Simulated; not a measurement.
# Electron bands of HgS

HgS (space group P3₂21, No. 154), a = 4.431 Å and c = 9.746 Å. The plot shows bands calculated with the PBE functional (a plane-wave cutoff of 420 eV and 6 × 6 × 2 k-points). Dots are the computed points. Zero is the top of the valence band.

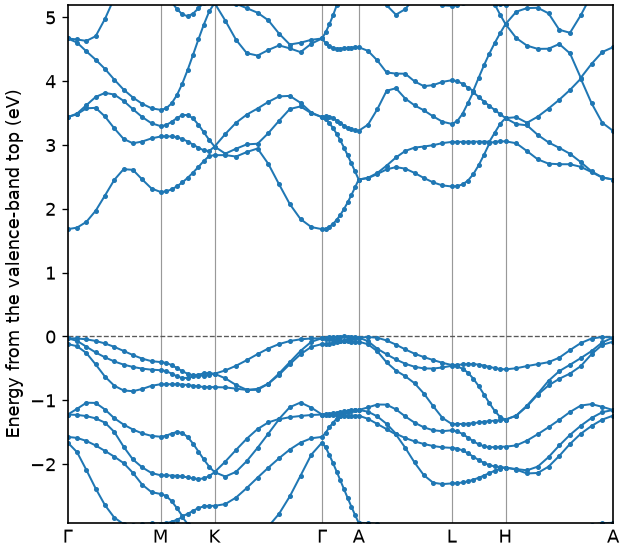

**Where on the path is the highest filled state?** Between A and Γ (about 40 % of the way from A). Another maximum, between A and H (about 10 % of the way from A), lies only 8 meV lower.

**Where is the bottom of the conduction band?** At Γ.

**Is the gap on this path direct, and how large is it?** Indirect, 1.68 eV; the smallest vertical gap is 1.71 eV.

Gaps from PBE tend to fall short of measured ones, often by a third or more. Spin–orbit coupling is left out; with Hg in the crystal it would split and shift some of these bands, gaps included. The run says nothing on whether this crystal structure is the stable one.

The run (SCF and bands, PBE, HgS, 6 atoms, k-mesh 6×6×2, cutoff 420 eV) took 5.4 s on 1 × NVIDIA H100 80GB HBM3 (shared by up to 3 runs) with 3 threads of AMD EPYC 7R13 (Zen 3), shared host.
